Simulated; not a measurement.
**ZrS$_{2}$: geometry relaxation (part 1 of 2)**

The run: geometry relaxation of ZrS$_{2}$ (slab, 6 atoms in the cell). Method and program: DFT PBE+D3(BJ), scalar-relativistic, plane waves, PAW, no spin polarisation.

The structure derives from an entry of the Crystallography Open Database. The input holds or restrains some coordinates.

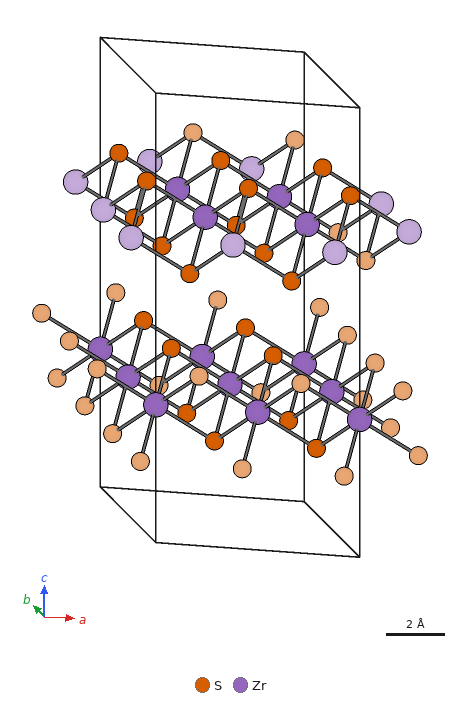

Figure 1. The starting structure (ball-and-stick view of the 2 × 2 repeat of the cell, with the vacuum cut short, seen slightly off an axis; neighbours outside the cell are drawn fainter).

**Input**
```yaml
crystal:
  lattice:
    - [3.6485684075, 0.0, 0.0]
    - [-1.8242842038, 3.1597529283, 0.0]
    - [0.0, 0.0, 23.3341557768]
  atoms:
    - { symbol: S, position: [0.6666666667, 0.3333333333, 0.1928503453] }
    - { symbol: Zr, position: [0.0, 0.0, 0.2553716025] }
    - { symbol: S, position: [0.3333333333, 0.6666666667, 0.3176633007] }
    - { symbol: S, position: [0.3333333333, 1.0, 0.4615821552] }
    - { symbol: Zr, position: [-0.3333333333, 0.6666666667, 0.5238733893] }
    - { symbol: S, position: [0.0, 1.3333333333, 0.5863948334] }
basis:
  ecutwfc: 420
kpoints:
  mp_grid: { grid: [9, 9, 1] }
hamiltonian:
  xc: pbe
  dispersion: d3bj
scf:
  occupations: { method: gaussian, width: 0.05 }
output:
  forces: true
  eigenvalues: true
relax:
  adjacent_minimum: "off"
  f_tol: 0.003
  max_steps: 20
  constraints: [{ site: 0 }, { sites: [1, 2, 3, 4, 5], fix: xy }]
efield:
  axis: 3
  dipole_correction: true
  ramp_width: 0.04
```

Run as:
```bash
dft run input.yaml --threads 1 --pin off --max-ram 3072MiB --backend cpu --events-out ev --progress --plain --runs-dir out
```

**Log**
```
Engine: dft, aarch64-unknown-linux-gnu
Pseudopotentials: kind: paw
Pseudopotential: S, paw, valence charge 6, recommended cutoff 420 eV (normal), S.paw
Pseudopotential: Zr, paw, valence charge 12, recommended cutoff 420 eV (normal), Zr.paw
Functional definition: PBE
  parameter kappa = 0.804
  parameter beta = 0.06672455060314922
  exchange = pbe_x(kappa = kappa, mu = beta*pi^2/3)
  correlation = pbe_c(beta = beta)
Crystal: 6 atoms, lattice volume = 269.010 Å³
Basis set: ecut = 420 eV, 5189 PW (Γ), exchange–correlation on 50×50×320 points (8 copies of the dense FFT grid, shifted against one another)
Bands: 30, of which v1, the nominal top of the filled ones, is band 24 counted from 1 (23 counted from 0)
Symmetry: 1 space group operations
k-points: 41 of 81 (time reversal used)
Non-local potential: S, projectors of the file, l = 0: 2, l = 1: 2, l = 2: 2
Non-local potential: Zr, projectors of the file, l = 0: 3, l = 1: 2, l = 2: 2, l = 3: 2
PAW form: soft (Blöchl's): semilocal exchange-correlation on the pseudo side does not see the compensation charge
PAW one-centre angular grid: S, 110 points (default); XC on 64 Gauss nodes
PAW one-centre angular grid: Zr, 590 points (default); XC on 64 Gauss nodes
Initial density: superposition of atomic densities (neutral atoms: chi_scale 0, normalization atom), corrected by the library's trained network
Initial wavefunctions: pseudopotential atomic-orbital guess
Functional: x = pbe(κ = 0.804, μ = 0.2195149727645171), c = pbe(β = 0.06672455060314922)
SCF iter   1: F=—  HF=-11986.964386 eV  |F-HF|=—  |Δ(HF+E_count)|=         —  Δρ=1.00e-3  dr2=5.49e-3  ethr=1.77e-3  p=-0.000 e·Å  D=-7.56e-6 V/Å  ΔV_dip=0.00 eV  dr2_dipole=8.98e-11  V_vac-E_F(+/−)=5.77/5.77 eV  ⟨swp⟩=6.6  Hψ=5758  notcnv=0
efield: sawtooth ramp at fractional position 0.8696 (placed from the atoms, in the widest stretch of the axis that holds none; the zero of the levels goes with the place), width 0.0400; the density the first Hamiltonian is built on has a dipole p = -0.000 e·Å; the dipole correction subtracts the counter field D = -7.56e-6 V/Å, which shifts the + side's vacuum level by +0.00 eV against the − side's; the planar-averaged density in the ramp window peaks in size at 5.1e-5 e/Å³
preconditioner: auto → Resta (q_TF=auto, 2.047 Å⁻¹)  ε∞=4.1  [insulator: Δε(μ)=1.021 eV  Ē_g=7.218 eV  σ=0.050 eV  W_gap=1.00  n_scr=32 (ndim 8)  ℏωp=12.8 eV  f_vac=0.471  D(μ)=0.00/eV (n_scr^D=0)  ε∞_Penn≈4.1  vacuum switching on, ρ_ref=3.8e-3 e/Å³]
SCF iter   2: F=—  HF=-11986.966621 eV  |F-HF|=—  |Δ(HF+E_count)|=   2.23e-3  Δρ=5.59e-4  dr2=1.01e-3  ethr=1.14e-5  p=-0.000 e·Å  D=-3.87e-6 V/Å  ΔV_dip=0.00 eV  dr2_dipole=1.85e-9  V_vac-E_F(+/−)=5.83/5.83 eV  ⟨swp⟩=2.9  Hψ=2926  notcnv=0  defer=2
SCF iter   3: F=—  HF=-11986.967040 eV  |F-HF|=—  |Δ(HF+E_count)|=   4.19e-4  Δρ=2.62e-4  dr2=3.78e-4  ethr=2.10e-6  p=0.000 e·Å  D=6.40e-6 V/Å  ΔV_dip=-0.00 eV  dr2_dipole=2.32e-9  V_vac-E_F(+/−)=5.84/5.84 eV  ⟨swp⟩=2.0  Hψ=1597  notcnv=0  defer=2
SCF iter   4: F=—  HF=-11986.967411 eV  |F-HF|=—  |Δ(HF+E_count)|=   3.71e-4  Δρ=6.79e-5  dr2=3.48e-5  ethr=7.88e-7  p=0.000 e·Å  D=1.53e-7 V/Å  ΔV_dip=-0.00 eV  dr2_dipole=2.01e-10  V_vac-E_F(+/−)=5.87/5.87 eV  ⟨swp⟩=2.0  Hψ=1624  notcnv=0  defer=2
SCF iter   5: F=—  HF=-11986.967542 eV  |F-HF|=—  |Δ(HF+E_count)|=   1.31e-4  Δρ=3.09e-5  dr2=8.48e-6  ethr=7.24e-8  p=0.000 e·Å  D=3.14e-6 V/Å  ΔV_dip=-0.00 eV  dr2_dipole=1.39e-9  V_vac-E_F(+/−)=5.88/5.88 eV  ⟨swp⟩=2.0  Hψ=1656  notcnv=0  defer=2
SCF iter   6: F=—  HF=-11986.967541 eV  |F-HF|=—  |Δ(HF+E_count)|=   1.89e-6  Δρ=2.06e-5  dr2=3.19e-6  ethr=1.77e-8  p=-0.000 e·Å  D=-8.45e-6 V/Å  ΔV_dip=0.00 eV  dr2_dipole=4.64e-9  V_vac-E_F(+/−)=5.89/5.89 eV  ⟨swp⟩=2.0  Hψ=1660  notcnv=0  defer=2
SCF iter   7: F=—  HF=-11986.967540 eV  |F-HF|=—  |Δ(HF+E_count)|=   2.29e-7  Δρ=6.84e-6  dr2=2.99e-7  ethr=6.64e-9  p=0.000 e·Å  D=2.54e-6 V/Å  ΔV_dip=-0.00 eV  dr2_dipole=2.30e-9  V_vac-E_F(+/−)=5.89/5.89 eV  ⟨swp⟩=2.0  Hψ=1661  notcnv=0  defer=2
SCF iter   8: F=-11986.967540 eV  HF=-11986.967540 eV  |F-HF|=8.30e-9  |Δ(HF+E_count)|=   4.25e-9  Δρ=1.75e-6  dr2=1.76e-8  ethr=4.69e-10  p=-0.000 e·Å  D=-6.46e-6 V/Å  ΔV_dip=0.00 eV  dr2_dipole=2.12e-9  V_vac-E_F(+/−)=5.89/5.89 eV  ⟨swp⟩=10.3  Hψ=5197  notcnv=0
SCF 1 converged in 8 iterations: F = -11986.967540 eV  dr2 = 1.76e-8
  greatest PAW one-centre occupation: 0.995 electrons in one spin orbital (limit 2), on the Zr atom at site 4 (counted from 0), in its partial waves of l = 0
relax step   1: F+E_penalty+E_count = -11986.96754027 eV  Δ(F+E_penalty+E_count) = +0.000e0 eV  max|allowed force component| = 7.286e-2 eV/Å  Δτ_max = 0.0000 Å  (8 SCF iters, dr2 threshold 2.25e-7 eV, accepted)
Initial density: handed on by an earlier stage of this run
Initial wavefunctions: those handed on with the density
iter 1 solved again at ethr=3.89e-4 eV; its pass at ethr=3.10e-3 eV (dr2=1.87e-1 eV) is discarded
SCF iter   1: F=—  HF=-11986.998607 eV  |F-HF|=—  |Δ(HF+E_count)|=         —  Δρ=7.72e-3  dr2=1.91e-1  ethr=3.89e-4  p=-0.000 e·Å  D=-6.02e-6 V/Å  ΔV_dip=0.00 eV  dr2_dipole=1.19e-2  V_vac-E_F(+/−)=5.90/5.90 eV  ⟨swp⟩=1.5  Hψ=5529  notcnv=0  defer=62
efield: sawtooth ramp at fractional position 0.8696 (handed on by an earlier solve), width 0.0400; the density the first Hamiltonian is built on has a dipole p = -0.000 e·Å; the dipole correction subtracts the counter field D = -6.02e-6 V/Å, which shifts the + side's vacuum level by +0.00 eV against the − side's; the planar-averaged density in the ramp window peaks in size at 5.8e-7 e/Å³
preconditioner: auto → Resta (q_TF=auto, 2.047 Å⁻¹)  ε∞=4.1  [insulator: Δε(μ)=0.989 eV  Ē_g=7.224 eV  σ=0.050 eV  W_gap=1.00  n_scr=32 (ndim 8)  ℏωp=12.8 eV  f_vac=0.478  D(μ)=0.00/eV (n_scr^D=0)  ε∞_Penn≈4.1  vacuum switching on, ρ_ref=3.8e-3 e/Å³]
SCF iter   2: F=—  HF=-11986.979629 eV  |F-HF|=—  |Δ(HF+E_count)|=   1.90e-2  Δρ=3.67e-3  dr2=4.89e-2  ethr=3.89e-4  p=0.022 e·Å  D=1.49e-2 V/Å  ΔV_dip=-0.35 eV  dr2_dipole=7.41e-3  V_vac-E_F(+/−)=5.62/5.97 eV  ⟨swp⟩=2.7  Hψ=1841  notcnv=0  defer=62
SCF iter   3: F=—  HF=-11986.976252 eV  |F-HF|=—  |Δ(HF+E_count)|=   3.38e-3  Δρ=2.35e-3  dr2=1.57e-2  ethr=1.02e-4  p=0.002 e·Å  D=1.63e-3 V/Å  ΔV_dip=-0.04 eV  dr2_dipole=9.89e-4  V_vac-E_F(+/−)=5.87/5.91 eV  ⟨swp⟩=2.0  Hψ=1695  notcnv=0  defer=73
SCF iter   4: F=—  HF=-11986.975769 eV  |F-HF|=—  |Δ(HF+E_count)|=   4.83e-4  Δρ=3.13e-4  dr2=2.24e-4  ethr=3.28e-5  p=0.003 e·Å  D=2.25e-3 V/Å  ΔV_dip=-0.05 eV  dr2_dipole=4.49e-5  V_vac-E_F(+/−)=5.87/5.93 eV  ⟨swp⟩=2.3  Hψ=2141  notcnv=0  defer=75
SCF iter   5: F=—  HF=-11986.975866 eV  |F-HF|=—  |Δ(HF+E_count)|=   9.66e-5  Δρ=1.40e-4  dr2=1.58e-4  ethr=4.68e-7  p=0.001 e·Å  D=7.94e-4 V/Å  ΔV_dip=-0.02 eV  dr2_dipole=2.13e-5  V_vac-E_F(+/−)=5.89/5.91 eV  ⟨swp⟩=2.4  Hψ=2017  notcnv=0  defer=75
SCF iter   6: F=—  HF=-11986.975858 eV  |F-HF|=—  |Δ(HF+E_count)|=   7.96e-6  Δρ=5.04e-5  dr2=1.34e-5  ethr=3.30e-7  p=0.001 e·Å  D=9.76e-4 V/Å  ΔV_dip=-0.02 eV  dr2_dipole=5.02e-8  V_vac-E_F(+/−)=5.90/5.92 eV  ⟨swp⟩=2.1  Hψ=1415  notcnv=0  defer=75
SCF iter   7: F=—  HF=-11986.975858 eV  |F-HF|=—  |Δ(HF+E_count)|=   5.14e-7  Δρ=2.02e-5  dr2=3.69e-6  ethr=2.80e-8  p=0.001 e·Å  D=8.08e-4 V/Å  ΔV_dip=-0.02 eV  dr2_dipole=6.16e-8  V_vac-E_F(+/−)=5.90/5.92 eV  ⟨swp⟩=2.0  Hψ=1661  notcnv=0  defer=75
SCF iter   8: F=-11986.975858 eV  HF=-11986.975858 eV  |F-HF|=4.08e-8  |Δ(HF+E_count)|=   3.30e-7  Δρ=5.97e-6  dr2=1.79e-7  ethr=6.91e-10  p=0.001 e·Å  D=7.66e-4 V/Å  ΔV_dip=-0.02 eV  dr2_dipole=9.50e-9  V_vac-E_F(+/−)=5.90/5.92 eV  ⟨swp⟩=9.9  Hψ=6234  notcnv=0
SCF 2 converged in 8 iterations: F = -11986.975858 eV  dr2 = 1.79e-7
relax step   2: F+E_penalty+E_count = -11986.97585805 eV  Δ(F+E_penalty+E_count) = -8.318e-3 eV  max|allowed force component| = 1.366e-1 eV/Å  Δτ_max = 0.1949 Å  (8 SCF iters, dr2 threshold 3.32e-7 eV, accepted)
SCF iter   1: F=—  HF=-11986.979557 eV  |F-HF|=—  |Δ(HF+E_count)|=         —  Δρ=1.52e-3  dr2=7.55e-3  ethr=1.50e-4  p=0.001 e·Å  D=7.65e-4 V/Å  ΔV_dip=-0.02 eV  dr2_dipole=5.33e-4  V_vac-E_F(+/−)=5.90/5.92 eV  ⟨swp⟩=3.0  Hψ=2844  notcnv=0  defer=81
efield: sawtooth ramp at fractional position 0.8696 (handed on by an earlier solve), width 0.0400; the density the first Hamiltonian is built on has a dipole p = 0.001 e·Å; the dipole correction subtracts the counter field D = 7.65e-4 V/Å, which shifts the + side's vacuum level by -0.02 eV against the − side's; the planar-averaged density in the ramp window peaks in size at 6.8e-7 e/Å³
preconditioner: auto → Resta (q_TF=auto, 2.047 Å⁻¹)  ε∞=4.1  [insulator: Δε(μ)=0.989 eV  Ē_g=7.220 eV  σ=0.050 eV  W_gap=1.00  n_scr=32 (ndim 8)  ℏωp=12.8 eV  f_vac=0.478  D(μ)=0.00/eV (n_scr^D=0)  ε∞_Penn≈4.1  vacuum switching on, ρ_ref=3.8e-3 e/Å³]
SCF iter   2: F=—  HF=-11986.978560 eV  |F-HF|=—  |Δ(HF+E_count)|=   9.97e-4  Δρ=7.19e-4  dr2=1.55e-3  ethr=1.57e-5  p=0.006 e·Å  D=3.89e-3 V/Å  ΔV_dip=-0.09 eV  dr2_dipole=3.99e-4  V_vac-E_F(+/−)=5.85/5.94 eV  ⟨swp⟩=2.2  Hψ=2043  notcnv=0  defer=79
SCF iter   3: F=—  HF=-11986.978409 eV  |F-HF|=—  |Δ(HF+E_count)|=   1.51e-4  Δρ=4.49e-4  dr2=4.98e-4  ethr=3.23e-6  p=0.001 e·Å  D=8.38e-4 V/Å  ΔV_dip=-0.02 eV  dr2_dipole=2.31e-5  V_vac-E_F(+/−)=5.89/5.91 eV  ⟨swp⟩=2.1  Hψ=1647  notcnv=0  defer=79
SCF iter   4: F=—  HF=-11986.978461 eV  |F-HF|=—  |Δ(HF+E_count)|=   5.19e-5  Δρ=8.61e-5  dr2=4.20e-5  ethr=1.04e-6  p=0.001 e·Å  D=6.87e-4 V/Å  ΔV_dip=-0.02 eV  dr2_dipole=9.41e-6  V_vac-E_F(+/−)=5.89/5.91 eV  ⟨swp⟩=2.4  Hψ=1914  notcnv=0  defer=79
SCF iter   5: F=—  HF=-11986.978455 eV  |F-HF|=—  |Δ(HF+E_count)|=   5.76e-6  Δρ=3.69e-5  dr2=3.89e-6  ethr=8.75e-8  p=0.000 e·Å  D=2.84e-4 V/Å  ΔV_dip=-0.01 eV  dr2_dipole=1.98e-9  V_vac-E_F(+/−)=5.90/5.90 eV  ⟨swp⟩=2.0  Hψ=1696  notcnv=0  defer=79
SCF iter   6: F=-11986.978455 eV  HF=-11986.978456 eV  |F-HF|=7.11e-7  |Δ(HF+E_count)|=   3.43e-7  Δρ=9.66e-6  dr2=8.32e-7  ethr=2.43e-9  p=0.000 e·Å  D=1.95e-4 V/Å  ΔV_dip=-0.00 eV  dr2_dipole=1.06e-7  V_vac-E_F(+/−)=5.90/5.90 eV  ⟨swp⟩=11.1  Hψ=6431  notcnv=0
SCF 3 converged in 6 iterations: F = -11986.978455 eV  dr2 = 8.32e-7
relax step   3: F+E_penalty+E_count = -11986.97845512 eV  Δ(F+E_penalty+E_count) = -2.597e-3 eV  max|allowed force component| = 1.829e-2 eV/Å  Δτ_max = 0.0383 Å  (6 SCF iters, dr2 threshold 1.17e-6 eV, accepted)
SCF iter   1: F=—  HF=-11986.979541 eV  |F-HF|=—  |Δ(HF+E_count)|=         —  Δρ=1.70e-3  dr2=8.36e-3  ethr=1.94e-4  p=0.000 e·Å  D=1.94e-4 V/Å  ΔV_dip=-0.00 eV  dr2_dipole=5.70e-4  V_vac-E_F(+/−)=5.90/5.91 eV  ⟨swp⟩=3.6  Hψ=2906  notcnv=0  defer=81
efield: sawtooth ramp at fractional position 0.8696 (handed on by an earlier solve), width 0.0400; the density the first Hamiltonian is built on has a dipole p = 0.000 e·Å; the dipole correction subtracts the counter field D = 1.94e-4 V/Å, which shifts the + side's vacuum level by -0.00 eV against the − side's; the planar-averaged density in the ramp window peaks in size at 6.0e-7 e/Å³
preconditioner: auto → Resta (q_TF=auto, 2.047 Å⁻¹)  ε∞=4.1  [insulator: Δε(μ)=0.992 eV  Ē_g=7.231 eV  σ=0.050 eV  W_gap=1.00  n_scr=32 (ndim 8)  ℏωp=12.8 eV  f_vac=0.480  D(μ)=0.00/eV (n_scr^D=0)  ε∞_Penn≈4.1  vacuum switching on, ρ_ref=3.8e-3 e/Å³]
SCF iter   2: F=—  HF=-11986.978615 eV  |F-HF|=—  |Δ(HF+E_count)|=   9.26e-4  Δρ=8.15e-4  dr2=2.07e-3  ethr=1.74e-5  p=0.005 e·Å  D=3.48e-3 V/Å  ΔV_dip=-0.08 eV  dr2_dipole=3.55e-4  V_vac-E_F(+/−)=5.84/5.92 eV  ⟨swp⟩=2.2  Hψ=2068  notcnv=0  defer=77
SCF iter   3: F=—  HF=-11986.978456 eV  |F-HF|=—  |Δ(HF+E_count)|=   1.58e-4  Δρ=5.06e-4  dr2=6.18e-4  ethr=4.32e-6  p=0.001 e·Å  D=5.57e-4 V/Å  ΔV_dip=-0.01 eV  dr2_dipole=2.78e-5  V_vac-E_F(+/−)=5.89/5.91 eV  ⟨swp⟩=2.1  Hψ=1609  notcnv=0  defer=77
SCF iter   4: F=—  HF=-11986.978450 eV  |F-HF|=—  |Δ(HF+E_count)|=   6.87e-6  Δρ=6.43e-5  dr2=1.12e-5  ethr=1.29e-6  p=0.001 e·Å  D=4.07e-4 V/Å  ΔV_dip=-0.01 eV  dr2_dipole=2.26e-6  V_vac-E_F(+/−)=5.90/5.91 eV  ⟨swp⟩=2.3  Hψ=2013  notcnv=0  defer=77
SCF iter   5: F=—  HF=-11986.978625 eV  |F-HF|=—  |Δ(HF+E_count)|=   1.75e-4  Δρ=3.15e-5  dr2=1.32e-5  ethr=2.33e-8  p=0.000 e·Å  D=2.73e-5 V/Å  ΔV_dip=-0.00 eV  dr2_dipole=1.55e-6  V_vac-E_F(+/−)=5.90/5.90 eV  ⟨swp⟩=2.2  Hψ=2031  notcnv=0  defer=77
SCF iter   6: F=—  HF=-11986.978623 eV  |F-HF|=—  |Δ(HF+E_count)|=   1.28e-6  Δρ=8.07e-6  dr2=4.34e-7  ethr=2.33e-8  p=0.000 e·Å  D=1.02e-4 V/Å  ΔV_dip=-0.00 eV  dr2_dipole=7.23e-8  V_vac-E_F(+/−)=5.90/5.91 eV  ⟨swp⟩=2.0  Hψ=1575  notcnv=0  defer=77
SCF iter   7: F=—  HF=-11986.978623 eV  |F-HF|=—  |Δ(HF+E_count)|=   3.11e-8  Δρ=4.51e-6  dr2=1.77e-7  ethr=9.04e-10  p=0.000 e·Å  D=4.81e-5 V/Å  ΔV_dip=-0.00 eV  dr2_dipole=8.32e-10  V_vac-E_F(+/−)=5.90/5.91 eV  ⟨swp⟩=2.2  Hψ=1851  notcnv=0  defer=77
iter 8 did not close the SCF: its close was put off until two iterations running show no level that it waits for move by more than its bar (scf_convergence_deferred on its scf_iter line)
SCF iter   8: F=-11986.978623 eV  HF=-11986.978623 eV  |F-HF|=6.41e-9  |Δ(HF+E_count)|=   2.22e-8  Δρ=1.28e-6  dr2=1.30e-8  ethr=4.35e-11  p=0.000 e·Å  D=3.88e-5 V/Å  ΔV_dip=-0.00 eV  dr2_dipole=4.09e-11  V_vac-E_F(+/−)=5.91/5.91 eV  ⟨swp⟩=10.0  Hψ=6500  notcnv=0
iter 9 did not close the SCF: its close was put off until two iterations running show no level that it waits for move by more than its bar (scf_convergence_deferred on its scf_iter line)
SCF iter   9: F=-11986.978623 eV  HF=-11986.978623 eV  |F-HF|=5.58e-10  |Δ(HF+E_count)|=  3.51e-10  Δρ=3.83e-7  dr2=1.11e-9  ethr=2.71e-11  p=0.000 e·Å  D=2.88e-5 V/Å  ΔV_dip=-0.00 eV  dr2_dipole=2.29e-11  V_vac-E_F(+/−)=5.91/5.91 eV  ⟨swp⟩=2.5  Hψ=4399  notcnv=0
SCF iter  10: F=-11986.978623 eV  HF=-11986.978623 eV  |F-HF|=7.82e-11  |Δ(HF+E_count)|=  4.73e-11  Δρ=1.39e-7  dr2=1.30e-10  ethr=2.31e-12  p=0.000 e·Å  D=2.53e-5 V/Å  ΔV_dip=-0.00 eV  dr2_dipole=6.50e-14  V_vac-E_F(+/−)=5.91/5.91 eV  ⟨swp⟩=2.0  Hψ=3365  notcnv=0
SCF 4 converged in 10 iterations: F = -11986.978623 eV  dr2 = 1.30e-10
relax step   4: F+E_penalty+E_count = -11986.97862331 eV  Δ(F+E_penalty+E_count) = -1.682e-4 eV  max|allowed force component| = 7.809e-3 eV/Å  Δτ_max = 0.0411 Å  (10 SCF iters, dr2 threshold 2.09e-8 eV, accepted)
```

Cost: the PBE+D3(BJ) relaxation behind this (6 atoms in its input) took 2.7 min of wall time on one thread of Arm Neoverse V1, with a peak memory of 0.58 GiB. The host was shared, so the time is rough. The program was a development build.
